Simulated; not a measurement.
# ZrS: altered inputs and their outcomes

This session on ZrS sets out to alter the input in ways that users do by mistake, and trace each outcome to its cause.

The COD entry's cell or inner coordinates are ideal or old and differ from later refinements, so a difference from it is no clean test against experiment.

Method: DFT r2SCAN, scalar-relativistic, plane waves, PAW.

2 further runs of the same task are left out: 1 that didn't finish, 1 set aside as unsound or not needed. Runs told in other sessions of the task aren't counted.

## 1. The starting structure

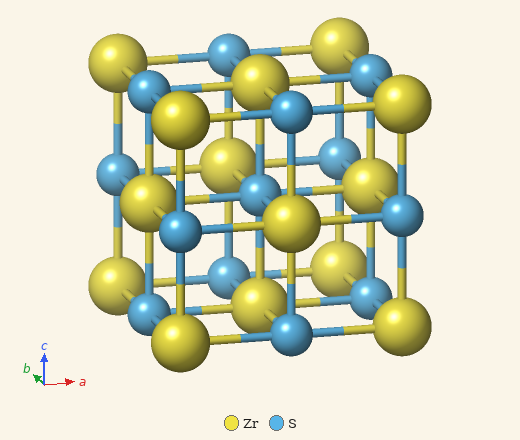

Start, viewed slightly off an axis; zirconium yellow, sulfur blue. Atoms on the faces are drawn again on the opposite ones. The cell drawn here is the conventional one.

As a file:

```cif
data_structure
_symmetry_space_group_name_H-M 'Fm-3m'
_symmetry_Int_Tables_number 225
_cell_length_a 5.2500
_cell_length_b 5.2500
_cell_length_c 5.2500
_cell_angle_alpha 90.000
_cell_angle_beta 90.000
_cell_angle_gamma 90.000
_cell_volume 144.70
loop_
_atom_site_label
_atom_site_type_symbol
_atom_site_symmetry_multiplicity
_atom_site_Wyckoff_symbol
_atom_site_fract_x
_atom_site_fract_y
_atom_site_fract_z
_atom_site_occupancy
Zr1 Zr 4 a 0.00000 0.00000 0.00000 1
S1 S 4 b 0.50000 0.00000 0.00000 1
```

The structure comes from the Crystallography Open Database; it is used as listed.

## 2. The base input

input.yaml

```yaml
crystal:
  lattice:
    - [0.0, 2.625, 2.625]
    - [2.625, 0.0, 2.625]
    - [2.625, 2.625, 0.0]
  atoms:
    - { symbol: Zr, position: [0.0, 0.0, 0.0] }
    - { symbol: S, position: [0.5, 0.5, 0.5] }
basis:
  ecutwfc: 500
kpoints:
  mp_grid: { grid: [14, 14, 14] }
hamiltonian:
  xc: r2scan
scf:
  occupations: { method: gaussian, width: 0.1 }
output:
  forces: true
  stress: true
  eigenvalues: true
  populations: true
```

It was run beforehand and gave: -2551.9842 eV/atom at zero smearing, pressure -1.98 GPa, largest force 0.000 eV/Å, no gap on the mesh, in 7 SCF cycles and 5.2 s.

The trials below also drop the population analysis, and some take a cap on SCF cycles, a coarser mesh or a wider smearing so that they end quickly.

## 3. Trial 1

input.yaml

```yaml
crystal:
  lattice:
    - [0.0, 4.9605330542, 4.9605330542]
    - [4.9605330542, 0.0, 4.9605330542]
    - [4.9605330542, 4.9605330542, 0.0]
  atoms:
    - { symbol: Zr, position: [0.0, 0.0, 0.0] }
    - { symbol: S, position: [0.5, 0.5, 0.5] }
basis:
  ecutwfc: 500
kpoints:
  mp_grid: { grid: [4, 4, 4] }
hamiltonian:
  xc: r2scan
scf:
  occupations: { method: gaussian, width: 0.1 }
  max_iter: 86
output:
  forces: true
  stress: true
  eigenvalues: true
```

The run is started by

```console
$ dft run input.yaml --threads 1 --pin off --max-ram 2560MiB --backend cpu --events-out ev --progress --plain --runs-dir out
```

Output:

```text
Warning: RAYON_NUM_THREADS=1 ignored (pool sized by the plan → 1); use --threads N
Engine: dft, x86_64-unknown-linux-gnu
Pseudopotentials: kind: paw
Pseudopotential: Zr, paw, valence charge 12, recommended cutoff 500 eV (meta_gga), Zr.paw
Pseudopotential: S, paw, valence charge 6, recommended cutoff 500 eV (meta_gga), S.paw
Functional definition: r2SCAN
  parameter k0 = 0.174
  parameter k1 = 0.065
  parameter a1 = 4.9479
  exchange = r2scan_x(k0 = k0, k1 = k1, a1 = a1)
  correlation = r2scan_c
Crystal: 2 atoms, lattice volume = 244.127 Å³
Basis set: ecut = 500 eV, 6183 PW (Γ), exchange–correlation on 216×216×216 points (64 copies of the dense FFT grid, shifted against one another)
Bands: 13, of which v1, the nominal top of the filled ones, is band 9 counted from 1 (8 counted from 0)
Symmetry: 48 space group operations
Space group: Fm-3m (ITA 225), of the structure as read, at distance tolerance 6.2e-5 Å
k-points: 8 of 64
Non-local potential: Zr, projectors of the file, l = 0: 3, l = 1: 2, l = 2: 2, l = 3: 2
Non-local potential: S, projectors of the file, l = 0: 2, l = 1: 2, l = 2: 2
PAW form: soft (Blöchl's): semilocal exchange-correlation on the pseudo side does not see the compensation charge
PAW frozen core: Zr, regenerated for the run's functional (the file was generated under x = pbe(κ = 0.804, μ = 0.2195149727645171), c = pbe(β = 0.06672455060314922))
PAW frozen core: S, regenerated for the run's functional (the file was generated under x = pbe(κ = 0.804, μ = 0.2195149727645171), c = pbe(β = 0.06672455060314922))
PAW one-centre angular grid: Zr, 590 points (default); XC on 160 Gauss nodes
PAW one-centre angular grid: S, 302 points (default); XC on 160 Gauss nodes
Initial density: superposition of atomic densities (neutral atoms: chi_scale 0, normalization atom), corrected by the library's trained network
Initial wavefunctions: pseudopotential atomic-orbital guess
Functional: x = r2scan, c = r2scan; τ floored in thin density (d = 2e-4 eV/Å³)
SCF iter   1: F=—  HF=-5091.933676 eV  |F-HF|=—  |Δ(HF+E_count)|=         —  Δρ=3.54e-2  dr2=1.34e1  dr2_τ=2.93e-1  ethr=1.77e-3  ⟨swp⟩=5.6  Hψ=1097  notcnv=0
automatic band count: the SCF goes on with 17 bands, as 13 were too few: the levels above may hold too much charge
preconditioner: auto → LDOS  [insulator: Δε(μ)=0.147 eV  Ē_g=2.396 eV  σ=0.100 eV  W_gap=0.61  n_scr=14 (ndim 8)  ℏωp=6.7 eV  f_vac=0.327  D(μ)=3.20/eV (n_scr^D=14)  ε∞_Penn≈8.9  β→1.0]
SCF iter   2: F=—  HF=-5101.464367 eV  |F-HF|=—  |Δ(HF+E_count)|=    9.53e0  Δρ=1.37e-1  dr2=1.90e2  dr2_τ=6.28e0  ethr=1.77e-3  ⟨swp⟩=4.0  Hψ=398  notcnv=0  recentre
SCF iter   3: F=—  HF=-5091.160630 eV  |F-HF|=—  |Δ(HF+E_count)|=    1.03e1  Δρ=1.80e-2  dr2=3.99e0  dr2_τ=5.02e-2  ethr=1.77e-3  ⟨swp⟩=3.6  Hψ=366  notcnv=0  defer=14
SCF iter   4: F=—  HF=-5091.121567 eV  |F-HF|=—  |Δ(HF+E_count)|=   3.91e-2  Δρ=1.37e-2  dr2=1.54e0  dr2_τ=3.10e-2  ethr=1.77e-3  ⟨swp⟩=2.9  Hψ=243  notcnv=0  defer=1
SCF iter   5: F=—  HF=-5091.167972 eV  |F-HF|=—  |Δ(HF+E_count)|=   4.64e-2  Δρ=6.49e-3  dr2=2.03e-1  dr2_τ=1.41e-2  ethr=1.77e-3  ⟨swp⟩=2.5  Hψ=264  notcnv=0
SCF iter   6: F=—  HF=-5091.189099 eV  |F-HF|=—  |Δ(HF+E_count)|=   2.11e-2  Δρ=6.06e-3  dr2=2.81e-1  dr2_τ=5.80e-3  ethr=1.13e-3  ⟨swp⟩=2.0  Hψ=179  notcnv=0
SCF iter   7: F=—  HF=-5091.171143 eV  |F-HF|=—  |Δ(HF+E_count)|=   1.80e-2  Δρ=3.29e-3  dr2=4.90e-2  dr2_τ=8.86e-4  ethr=1.13e-3  ⟨swp⟩=2.0  Hψ=180  notcnv=0
SCF iter   8: F=—  HF=-5091.177539 eV  |F-HF|=—  |Δ(HF+E_count)|=   6.40e-3  Δρ=2.40e-3  dr2=6.47e-2  dr2_τ=1.24e-3  ethr=2.72e-4  ⟨swp⟩=2.0  Hψ=204  notcnv=0
SCF iter   9: F=—  HF=-5091.182364 eV  |F-HF|=—  |Δ(HF+E_count)|=   4.83e-3  Δρ=3.40e-3  dr2=1.31e-1  dr2_τ=1.73e-3  ethr=2.72e-4  ⟨swp⟩=2.0  Hψ=189  notcnv=0
SCF iter  10: F=—  HF=-5091.178566 eV  |F-HF|=—  |Δ(HF+E_count)|=   3.80e-3  Δρ=2.36e-3  dr2=4.96e-2  dr2_τ=7.14e-4  ethr=2.72e-4  ⟨swp⟩=1.9  Hψ=153  notcnv=0
SCF iter  11: F=—  HF=-5091.176245 eV  |F-HF|=—  |Δ(HF+E_count)|=   2.32e-3  Δρ=1.12e-3  dr2=7.28e-3  dr2_τ=1.60e-4  ethr=2.72e-4  ⟨swp⟩=1.0  Hψ=136  notcnv=0
SCF iter  12: F=—  HF=-5091.176153 eV  |F-HF|=—  |Δ(HF+E_count)|=   9.18e-5  Δρ=3.70e-4  dr2=1.73e-3  dr2_τ=2.29e-5  ethr=4.04e-5  ⟨swp⟩=2.1  Hψ=185  notcnv=0
SCF iter  13: F=—  HF=-5091.176082 eV  |F-HF|=—  |Δ(HF+E_count)|=   7.15e-5  Δρ=5.04e-5  dr2=2.86e-5  dr2_τ=3.22e-7  ethr=9.60e-6  ⟨swp⟩=1.0  Hψ=136  notcnv=0
SCF iter  14: F=—  HF=-5091.176052 eV  |F-HF|=—  |Δ(HF+E_count)|=   2.98e-5  Δρ=2.64e-6  dr2=1.49e-8  dr2_τ=2.16e-9  ethr=5.56e-10  ⟨swp⟩=5.0  Hψ=741  notcnv=0
SCF iter  15: F=-5091.176052 eV  HF=-5091.176052 eV  |F-HF|=1.50e-8  |Δ(HF+E_count)|=   3.62e-8  Δρ=1.52e-6  dr2=1.94e-8  dr2_τ=5.06e-10  ethr=8.28e-11  ⟨swp⟩=2.0  Hψ=450  notcnv=0
SCF 1 converged in 15 iterations: F = -5091.176052 eV  dr2 = 1.94e-8
SCF converged after 15 iterations
Free energy (F): -5091.176052 eV
Harris-Foulkes:  -5091.176052 eV  (|F-HF|=1.50e-8)
Internal energy: -5091.026617 eV  (E = F + TS)
E sigma→0 (E₀):  -5091.101334 eV
Entropy (-TS):   -0.149435 eV (-74.718 meV/atom)
Fermi energy:    -1.834678 eV
--- Per-component energies (eV) ---
  E_band       = -341.628697
  E_kinetic    = 424.340273
  E_local      = -1677.949518  (includes V_loc(G=0)·N_el)
  E_nonlocal   = 112.852388
  E_hartree    = 578.994214
  E_xc         = -234.741029
  E_vxc        = -289.225377  (∫ρ·V_xc dr)
  E_paw        = -3581.457896  (= ΣΔE_a)
  E_vpaw       = -87.395350  (= ΣTr[D̂ρ^β])
  E_aug_tail   = 0.000011  (compensation charges beyond the density's cutoff)
  E_vtau       = 17.761968  (kinetic-family band-sum trace: ∫τ·v_τ [+ j·A + Jᵃ·Aᵃ] dr)
  E_ewald      = -712.790553
  E_core_change = -0.274508  (= ΣΔE_core)
  E_smearing   = -0.149435  (= −TS)
  E_closure    = -0.000000  (closes the sum)
  Σ components = -5091.176052   (vs F -5091.176052, Δ=0.00e0)
--- Forces (eV/Å), atoms counted from 1 ---
  atom   1  Zr    -0.00000000     0.00000000    -0.00000000
  atom   2  S      0.00000000    -0.00000000    -0.00000000
  max |Σ_I F_I| component: 1.05e-29 eV/Å
--- Stress (GPa, compression-positive) ---
       -2.719569      -0.000000       0.000000
       -0.000000      -2.719569       0.000000
        0.000000       0.000000      -2.719569
  P = ⅓ Tr σ = -2.7196 GPa (-27.196 kbar)
--- Band table (eV; the first three rows and the last of 8) ---
  k-point 0: bands = ["-54.5120", "-31.8278", "-31.8278", "-31.8278", "-12.3497", "-2.1522", "-2.0366", "-2.0366", "-2.0366", "-1.8343", "-1.8343", "-1.8343", "-1.3857", "-1.3857", "2.4246", "2.4246", "2.4246"]
  k-point 1: bands = ["-54.5120", "-31.8278", "-31.8278", "-31.8278", "-12.3487", "-2.4420", "-2.0970", "-2.0970", "-1.8221", "-1.8114", "-1.8114", "-1.5715", "-1.3119", "-1.3119", "1.3943", "2.1639", "2.1639"]
  k-point 2: bands = ["-54.5120", "-31.8278", "-31.8278", "-31.8278", "-12.3477", "-2.5622", "-2.1464", "-2.1464", "-1.7922", "-1.7917", "-1.7917", "-1.2441", "-1.2441", "-1.2188", "0.6821", "1.9464", "1.9464"]
  k-point 7: bands = ["-54.5120", "-31.8278", "-31.8278", "-31.8278", "-12.3471", "-2.3003", "-2.1646", "-2.1646", "-1.8017", "-1.8017", "-1.7822", "-1.5251", "-1.3920", "-1.2394", "1.4793", "1.4793", "1.5691"]
```

Run time: 7.5 s. Hardware: 1 thread of Intel Xeon Platinum 8559C (Emerald Rapids), shared host; peak memory 1.1 GiB.

**Diagnosis.** The run ends without an error, yet its numbers are not those of the crystal and state that were meant. The fault is lattice vectors in bohr read as angstrom. Every length is 1.89 times too long, so the atoms are nearly free. It gives an energy at zero smearing 6.43 eV per atom above the sound run's and a pressure of -2.7 GPa against -2.0. Remedy: the vectors in angstrom.

## 4. Trial 2: the input is changed

input.yaml

```yaml
crystal:
  lattice:
    - [0.0, 1.389089625, 1.389089625]
    - [1.389089625, 0.0, 1.389089625]
    - [1.389089625, 1.389089625, 0.0]
  atoms:
    - { symbol: Zr, position: [0.0, 0.0, 0.0] }
    - { symbol: S, position: [0.5, 0.5, 0.5] }
basis:
  ecutwfc: 500
kpoints:
  mp_grid: { grid: [14, 14, 14] }
hamiltonian:
  xc: r2scan
scf:
  occupations: { method: gaussian, width: 0.1 }
  max_iter: 97
output:
  forces: true
  stress: true
  eigenvalues: true
```

The run is started by

```console
$ dft run input.yaml --threads 1 --pin off --max-ram 2560MiB --backend cpu --events-out ev --progress --plain --runs-dir out
```

Output:

```text
Warning: RAYON_NUM_THREADS=1 ignored (pool sized by the plan → 1); use --threads N
Engine: dft, x86_64-unknown-linux-gnu
Pseudopotentials: kind: paw
Pseudopotential: Zr, paw, valence charge 12, recommended cutoff 500 eV (meta_gga), Zr.paw
Pseudopotential: S, paw, valence charge 6, recommended cutoff 500 eV (meta_gga), S.paw
Functional definition: r2SCAN
  parameter k0 = 0.174
  parameter k1 = 0.065
  parameter a1 = 4.9479
  exchange = r2scan_x(k0 = k0, k1 = k1, a1 = a1)
  correlation = r2scan_c
Crystal: 2 atoms, lattice volume = 5.361 Å³
Basis set: ecut = 500 eV, 137 PW (Γ), exchange–correlation on 60×60×60 points (64 copies of the dense FFT grid, shifted against one another)
Bands: 13, of which v1, the nominal top of the filled ones, is band 9 counted from 1 (8 counted from 0)
Symmetry: 48 space group operations
Space group: Fm-3m (ITA 225), of the structure as read, at distance tolerance 1.8e-5 Å
k-points: 104 of 2744
Non-local potential: Zr, projectors of the file, l = 0: 3, l = 1: 2, l = 2: 2, l = 3: 2
Non-local potential: S, projectors of the file, l = 0: 2, l = 1: 2, l = 2: 2
PAW form: soft (Blöchl's): semilocal exchange-correlation on the pseudo side does not see the compensation charge
PAW frozen core: Zr, regenerated for the run's functional (the file was generated under x = pbe(κ = 0.804, μ = 0.2195149727645171), c = pbe(β = 0.06672455060314922))
PAW frozen core: S, regenerated for the run's functional (the file was generated under x = pbe(κ = 0.804, μ = 0.2195149727645171), c = pbe(β = 0.06672455060314922))
PAW one-centre angular grid: Zr, 590 points (default); XC on 160 Gauss nodes
PAW one-centre angular grid: S, 302 points (default); XC on 160 Gauss nodes
Initial density: superposition of atomic densities (neutral atoms: chi_scale 0, normalization atom), corrected by the library's trained network
Initial wavefunctions: pseudopotential atomic-orbital guess
Functional: x = r2scan, c = r2scan; τ floored in thin density (d = 2e-4 eV/Å³)
SCF iter   1: F=—  HF=-4944.352775 eV  |F-HF|=—  |Δ(HF+E_count)|=         —  Δρ=2.55e0  dr2=7.08e1  dr2_τ=2.91e1  ethr=1.77e-3  ⟨swp⟩=9.5  Hψ=12399  notcnv=0
preconditioner: auto → LDOS  [metal: Δε(μ)=0.058 eV  Ē_g=41.819 eV  σ=0.100 eV  W_gap=0.32  n_scr=0 (ndim 8)  ℏωp=66.8 eV  f_vac=0.120  D(μ)=0.63/eV (n_scr^D=14)  β→1.0]
SCF iter   2: F=—  HF=-4919.745343 eV  |F-HF|=—  |Δ(HF+E_count)|=    2.46e1  Δρ=4.80e-1  dr2=4.73e0  dr2_τ=8.87e-1  ethr=1.77e-3  ⟨swp⟩=7.3  Hψ=18316  notcnv=0  defer=67
automatic band count: the SCF goes on with 17 bands, as 13 were too few: the levels above may hold too much charge
preconditioner: auto → none  [metal: Δε(μ)=0.032 eV  Ē_g=49.408 eV  σ=0.100 eV  W_gap=0.18  n_scr=0 (ndim 8)  ℏωp=64.4 eV  f_vac=0.000  D(μ)=0.56/eV (n_scr^D=8)  β→0.5]
SCF iter   3: F=—  HF=-4918.179745 eV  |F-HF|=—  |Δ(HF+E_count)|=    1.57e0  Δρ=1.28e-1  dr2=2.74e-1  dr2_τ=3.76e-1  ethr=1.77e-3  ⟨swp⟩=7.0  Hψ=6214  notcnv=0  defer=249
SCF iter   4: F=—  HF=-4918.152502 eV  |F-HF|=—  |Δ(HF+E_count)|=   2.72e-2  Δρ=2.49e-2  dr2=3.88e-3  dr2_τ=4.40e-3  ethr=1.52e-3  ⟨swp⟩=5.1  Hψ=3553  notcnv=0  defer=227
SCF iter   5: F=—  HF=-4918.157285 eV  |F-HF|=—  |Δ(HF+E_count)|=   4.78e-3  Δρ=4.58e-3  dr2=2.33e-4  dr2_τ=8.34e-5  ethr=2.15e-5  ⟨swp⟩=3.3  Hψ=2821  notcnv=0  defer=222
SCF iter   6: F=—  HF=-4918.157695 eV  |F-HF|=—  |Δ(HF+E_count)|=   4.10e-4  Δρ=4.61e-4  dr2=2.65e-6  dr2_τ=4.17e-7  ethr=1.30e-6  ⟨swp⟩=3.7  Hψ=2673  notcnv=0  defer=221
SCF iter   7: F=—  HF=-4918.157704 eV  |F-HF|=—  |Δ(HF+E_count)|=   9.29e-6  Δρ=3.97e-5  dr2=3.92e-8  dr2_τ=1.55e-8  ethr=5.56e-10  ⟨swp⟩=18.7  Hψ=15751  notcnv=0
SCF iter   8: F=-4918.157704 eV  HF=-4918.157704 eV  |F-HF|=5.46e-11  |Δ(HF+E_count)|=   9.51e-9  Δρ=2.11e-6  dr2=9.87e-11  dr2_τ=5.47e-11  ethr=2.18e-10  ⟨swp⟩=5.0  Hψ=6812  notcnv=0
SCF 1 converged in 8 iterations: F = -4918.157704 eV  dr2 = 9.87e-11
SCF converged after 8 iterations
Free energy (F): -4918.157704 eV
Harris-Foulkes:  -4918.157704 eV  (|F-HF|=5.46e-11)
Internal energy: -4918.155138 eV  (E = F + TS)
E sigma→0 (E₀):  -4918.156421 eV
Entropy (-TS):   -0.002565 eV (-1.283 meV/atom)
Fermi energy:    92.826506 eV
--- Per-component energies (eV) ---
  E_band       = 1077.123603
  E_kinetic    = 846.062135
  E_local      = 557.482549  (includes V_loc(G=0)·N_el)
  E_nonlocal   = 147.882885
  E_hartree    = 20.780121
  E_xc         = -326.837668
  E_vxc        = -424.184641  (∫ρ·V_xc dr)
  E_paw        = -3617.827382  (= ΣΔE_a)
  E_vpaw       = -117.061608  (= ΣTr[D̂ρ^β])
  E_aug_tail   = 0.000030  (compensation charges beyond the density's cutoff)
  E_vtau       = 25.381906  (kinetic-family band-sum trace: ∫τ·v_τ [+ j·A + Jᵃ·Aᵃ] dr)
  E_ewald      = -2545.423301
  E_core_change = -0.274508  (= ΣΔE_core)
  E_smearing   = -0.002565  (= −TS)
  E_closure    = 0.000000  (closes the sum)
  Σ components = -4918.157704   (vs F -4918.157704, Δ=0.00e0)
--- Forces (eV/Å), atoms counted from 1 ---
  atom   1  Zr    -0.00000000     0.00000000     0.00000000
  atom   2  S      0.00000000    -0.00000000     0.00000000
  max |Σ_I F_I| component: 2.24e-30 eV/Å
--- Stress (GPa, compression-positive) ---
     9612.812233      -0.000000       0.000000
       -0.000000    9612.812233      -0.000000
        0.000000      -0.000000    9612.812233
  P = ⅓ Tr σ = 9612.8122 GPa (96128.122 kbar)
--- Band table (eV; the first three rows and the last of 104) ---
  k-point 0: bands = ["12.3748", "58.6999", "58.6999", "58.6999", "68.0535", "68.0535", "68.0535", "77.4758", "77.4758", "83.3734", "92.5891", "92.5891", "92.5891", "97.5945", "132.0117", "140.3122", "140.3122"]
  k-point 1: bands = ["12.6557", "56.3105", "58.0924", "58.0924", "68.8727", "68.8727", "68.9510", "76.8422", "76.8422", "85.1398", "91.8612", "93.9289", "93.9289", "98.7125", "132.5639", "137.4730", "137.4730"]
  k-point 2: bands = ["13.4930", "51.4951", "56.7597", "56.7597", "69.9377", "70.4732", "70.4732", "75.9125", "75.9125", "88.7880", "91.3747", "97.3166", "97.3166", "101.4518", "131.5821", "131.5821", "134.0462"]
  k-point 103: bands = ["28.2575", "35.0606", "37.5228", "42.8241", "70.1288", "71.5564", "77.7412", "77.7942", "104.8961", "107.3069", "107.7654", "107.9306", "111.2927", "115.2933", "116.9405", "117.4011", "136.3652"]
```

It took 1.9 s on 1 thread of Intel Xeon Platinum 8559C (Emerald Rapids), shared host; peak memory 0.35 GiB.

Cause: The run ends without an error, yet its numbers are not those of the crystal and state that were meant. The fault is lattice vectors converted from bohr twice. Every length is 0.529 of its true value, so the cell is crushed to 15 % of its volume. It gives an energy at zero smearing 92.91 eV per atom above the sound run's and a pressure of 9612.8 GPa against -2.0. The cure is the vectors in angstrom.

## 5. Trial 3: an altered input

input.yaml: that of step 2 with these lines changed.

```diff
@@ -16,2 +16,3 @@
   occupations: { method: gaussian, width: 0.1 }
+  max_iterations: 100
 output:
@@ -20,2 +21 @@
   eigenvalues: true
-  populations: true
```

The run is started by

```console
$ dft run input.yaml --threads 1 --pin off --max-ram 2560MiB --backend cpu --events-out ev --progress --plain --runs-dir out
```

Output:

```text
Error: YAML parse error: error: line 17 column 3: unknown field `max_iterations`, expected one of max_iter, algorithm, n_extra_bands, self_checks, convergence, lower_state_search, omitted_lower_state_checks, lower_solution_reach, mixing, occupations, eigensolver, initial_density, exx
  --> <input>:17:3
   |
15 | scf:
16 |   occupations: { method: gaussian, width: 0.1 }
17 |   max_iterations: 100
   |   ^ unknown field `max_iterations`, expected one of max_iter, algorithm, n_extra_bands, self_checks, convergence, lower_state_search, omitted_lower_state_checks, lower_solution_reach, mixing, occupations, eigensolver, initial_density, exx
18 | output:
19 |   forces: true
   |
```

It took 0.02 s on 1 thread of Intel Xeon Platinum 8559C (Emerald Rapids), shared host; peak memory 0.03 GiB.

**Diagnosis.** The program refused the input before any cycle. The fault is a key that the program doesn't know. The parser takes only the keys that it knows. The cure is the key removed, its setting being given under the right name.

(Continued in part 2 of 2.)
